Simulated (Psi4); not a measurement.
# CH2S (methanethial) at M06-2X/def2-TZVPP

Aim: the vertical singlet–triplet gap of CH2S (methanethial) at M06-2X/def2-TZVPP, from 2 runs. 

The calculation is run with Psi4 1.11.

2 further runs of the same task are left out: 2 set aside as unsound or not needed.

**Experimental background.**

NIST CCCBDB quotes, for the gas: dipole moment 1.65 D.

How close the calculation comes is told below.

### 1 The structure to begin with

CH2S: 4 atoms, total charge 0, spin state singlet. SMILES: `C=S`. Geometry: relaxed at PBE0-D4/def2-TZVP.

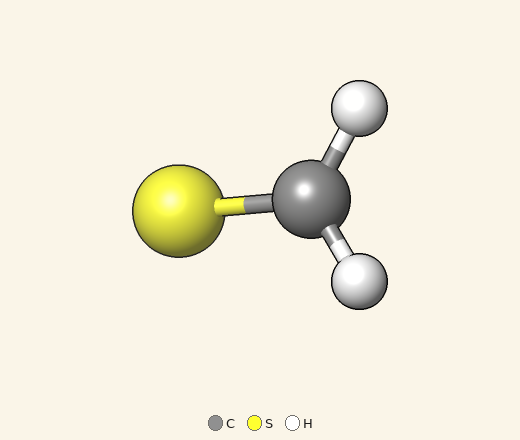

Viewed from a chosen angle; carbon grey, sulfur yellow, hydrogen white.

### 2 Energy and gradient at M06-2X/def2-TZVPP

The input, calc.py:

```python
import psi4

psi4.set_memory('2200 MB')
psi4.set_num_threads(1)
psi4.set_output_file('ch2s.out', False)

mol = psi4.geometry("""
0 1
C
S 1 1.599279
H 1 1.090413 2 122.18204
H 1 1.090405 3 115.63508 2 -179.99877
symmetry c1
""")

psi4.set_options({
    'basis': 'def2-TZVPP',
    'reference': 'rks',
    'puream': True,
    'e_convergence': 1e-09,
    'd_convergence': 1e-08,
    'scf_type': 'pk',
    'dft_radial_points': 99,
    'dft_spherical_points': 590,
})

energy_value, wavefunction = psi4.gradient('m06-2x', molecule=mol, return_wfn=True)
psi4.oeprop(wavefunction, 'DIPOLE', 'WIBERG_LOWDIN_INDICES', 'MAYER_INDICES')
print('gradient / Eh bohr^-1')
print(energy_value.np.round(6))
print(f'energy = {wavefunction.energy():.10f} Eh')
```

Run with:

```
python calc.py
```

ch2s.out:

```text
[...]
  Running in c1 symmetry.
[...]
  Nuclear repulsion =   45.028293784672748
[...]
  Multiplicity = 1
[...]
  Nalpha       = 12
  Nbeta        = 12
[...]
    Number of basis functions: 101
[...]
   @RKS iter   1:  -437.35596716692095   -3.08010e-01   4.76741e-03 ADIIS/DIIS
[...]
   @RKS iter  10:  -437.44994378198146   -3.08091e-11   6.27541e-09 DIIS
[...]
    Orbital Energies [Eh]
    ---------------------
    Doubly Occupied:
       1A    -89.902213     2A    -10.610180     3A     -8.261636
       4A     -6.180937     5A     -6.179758     6A     -6.175299
       7A     -0.894494     8A     -0.681779     9A     -0.535410
      10A     -0.457595    11A     -0.379001    12A     -0.290428
[...]
  @RKS Final Energy:  -437.44994378198146
   => Energetics <=
    Nuclear Repulsion Energy =             45.0282937846727478
    One-Electron Energy =                -691.6024596801439657
    Two-Electron Energy =                 224.2364871892062297
    DFT Exchange-Correlation Energy =     -15.1122650757164738
    Empirical Dispersion Energy =           0.0000000000000000
    VV10 Nonlocal Energy =                  0.0000000000000000
    Total Energy =                       -437.4499437819814602
[...]
  -Total Gradient:
     Atom            X                  Y                   Z
    ------   -----------------  -----------------  -----------------
       1       -0.000001743965    -0.000005349279    -0.000125132305
       2        0.000000452080     0.000000598712     0.002824745976
       3        0.000000612214     0.001599546629    -0.001308339125
       4        0.000000666817    -0.001594800011    -0.001306421542
[...]
 Multipole Moments:
 ------------------------------------------------------------------------------------
     Multipole            Electronic (a.u.)      Nuclear  (a.u.)        Total (a.u.)
 ------------------------------------------------------------------------------------
 L = 1.  Multiply by 2.5417464519 to convert [e a0] to [Debye]
 Dipole X            :         -0.0000129            0.0000189            0.0000060
 Dipole Y            :         -0.0000127            0.0000137            0.0000010
 Dipole Z            :          2.4535541           -3.1123324           -0.6587783
 Magnitude           :                                                    0.6587783
[...]
```

The script printed:

```text
gradient / Eh bohr^-1
[[-2.000e-06 -5.000e-06 -1.250e-04]
 [ 0.000e+00  1.000e-06  2.825e-03]
 [ 1.000e-06  1.600e-03 -1.308e-03]
 [ 1.000e-06 -1.595e-03 -1.306e-03]]
energy = -437.4499437820 Eh
```

Run time: 79 s. Hardware: 1 thread of Intel Xeon at 2.50GHz (Skylake/Cascade Lake), shared host; peak memory 1.1 GiB.

### 3 The triplet: the energy at UM06-2X/def2-TZVPP

The input, ch2s.inp:

```
memory 2.2 GB

molecule system {
  0 3
  C     -0.096100    -0.033540    -0.040190
  S      1.308390     0.456540     0.547110
  H     -0.972060    -0.177290     0.593080
  H     -0.240220    -0.245710    -1.100000
  symmetry c1
}

set {
  basis                def2-TZVPP
  reference            uks
  puream               true
  e_convergence        1e-09
  d_convergence        1e-08
  scf_type             pk
  dft_radial_points    99
  dft_spherical_points 590
  maxiter              100
}

E, wfn = energy('m06-2x', return_wfn=True)
print_variables()
```

Run with:

```
psi4 ch2s.inp ch2s.out -n 1
```

ch2s.out:

```text
[...]
  Running in c1 symmetry.
[...]
  Nuclear repulsion =   45.028301881015267
[...]
  Multiplicity = 3
[...]
  Nalpha       = 13
  Nbeta        = 11
[...]
    Number of basis functions: 101
[...]
   @UKS iter   1:  -437.22684085322197   -1.78882e-01   5.80547e-03 ADIIS/DIIS
[...]
   @UKS iter  12:  -437.38048384475780   -1.60867e-11   6.08901e-09 DIIS
[...]
   @S^2 Observed:                2.007142910E+00
[...]
    Orbital Energies [Eh]
    ---------------------
    Alpha Occupied:
       1A    -89.944331     2A    -10.552285     3A     -8.297716
       4A     -6.227475     5A     -6.216001     6A     -6.214569
       7A     -0.917193     8A     -0.695573     9A     -0.534089
      10A     -0.477835    11A     -0.415955    12A     -0.350054
      13A     -0.220672
    Alpha Virtual:
      14A      0.091962    15A      0.137030    16A      0.137060
      17A      0.188108    18A      0.243615    19A      0.260260
      20A      0.283409    21A      0.324543    22A      0.337829
      23A      0.348114    24A      0.351987    25A      0.386228
[...]
  @UKS Final Energy:  -437.38048384475780
   => Energetics <=
    Nuclear Repulsion Energy =             45.0283018810152669
    One-Electron Energy =                -691.2841852584048183
    Two-Electron Energy =                 223.9824736286032589
    DFT Exchange-Correlation Energy =     -15.1070740959714893
    Empirical Dispersion Energy =           0.0000000000000000
    VV10 Nonlocal Energy =                  0.0000000000000000
    Total Energy =                       -437.3804838447577481
[...]
 Multipole Moments:
 ------------------------------------------------------------------------------------
     Multipole            Electronic (a.u.)      Nuclear  (a.u.)        Total (a.u.)
 ------------------------------------------------------------------------------------
 L = 1.  Multiply by 2.5417464519 to convert [e a0] to [Debye]
 Dipole X            :          2.5546522           -2.7332674           -0.1786152
 Dipole Y            :          0.8914021           -0.9537189           -0.0623167
 Dipole Z            :          1.0682375           -1.1429262           -0.0746887
 Magnitude           :                                                    0.2033843
[...]
```

Run time: 94 s. Hardware: 1 thread of Intel Xeon at 2.50GHz (Skylake/Cascade Lake), shared host; peak memory 1.1 GiB.

### 4 Summary of results

At M06-2X/def2-TZVPP:

| quantity | value |
| --- | --- |
| singlet: total energy | -437.44994 Eh |
| singlet: dipole moment | 1.67 D |
| singlet: HOMO energy | -7.90 eV |
| singlet: LUMO energy | -1.54 eV |
| singlet: HOMO–LUMO gap | 6.36 eV |
| singlet: largest force on an atom | 0.145 eV/Å |
| triplet: total energy | -437.38048 Eh |
| triplet: dipole moment | 0.52 D |
| triplet: HOMO energy (highest over α and β) | -6.00 eV |
| triplet: LUMO energy (lowest over α and β) | -3.24 eV |
| triplet: ⟨S²⟩ | 2.007 |
| vertical energy of the triplet above the singlet | 1.890 eV |

In words: At this shape the triplet lies 1.89 eV (44 kcal/mol) above the singlet. At M06-2X/def2-TZVPP: Experiment gives 1.65 D for the dipole moment (NIST CCCBDB), so the computed value is 0.02 D (1.5 %) too high.
